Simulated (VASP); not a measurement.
# The band structure of NbTe₂

NbTe₂ in the trigonal space group P3̄m1, a = 3.720 Å and c = 7.148 Å. The bands below were calculated in VASP with the LDA functional (9 × 9 × 4 k-points). Zero is the Fermi level.

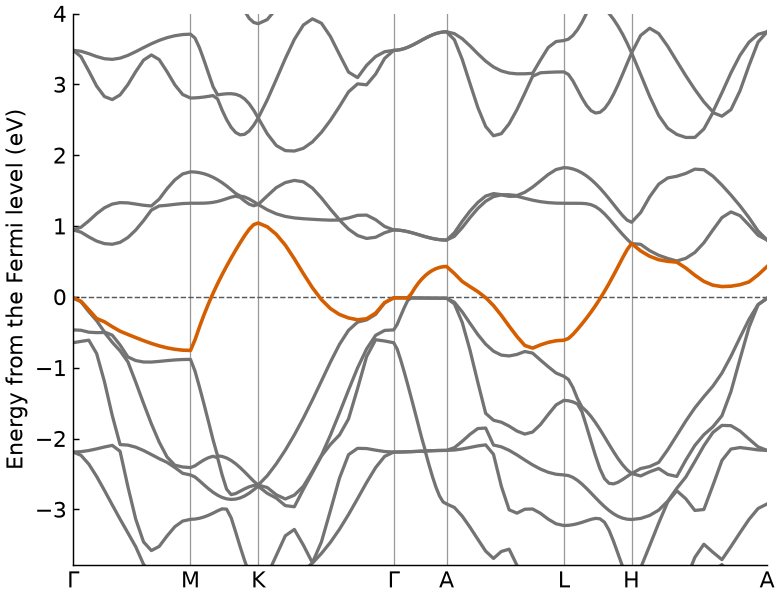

There is no gap: one band passes through the Fermi level on the path. It runs from −0.75 eV at M to 1.04 eV at K. The run leaves out spin–orbit coupling, which for Te splits and shifts bands noticeably. Whether NbTe₂ takes this structure at room conditions isn't tested here.

Measured cost: 36 s on 4 MPI ranks of Intel Xeon Platinum 8488C (Sapphire Rapids), shared host (VASP, SCF and bands, LDA, NbTe2, 3 atoms, k-mesh 9×9×4, cutoff 400 eV).
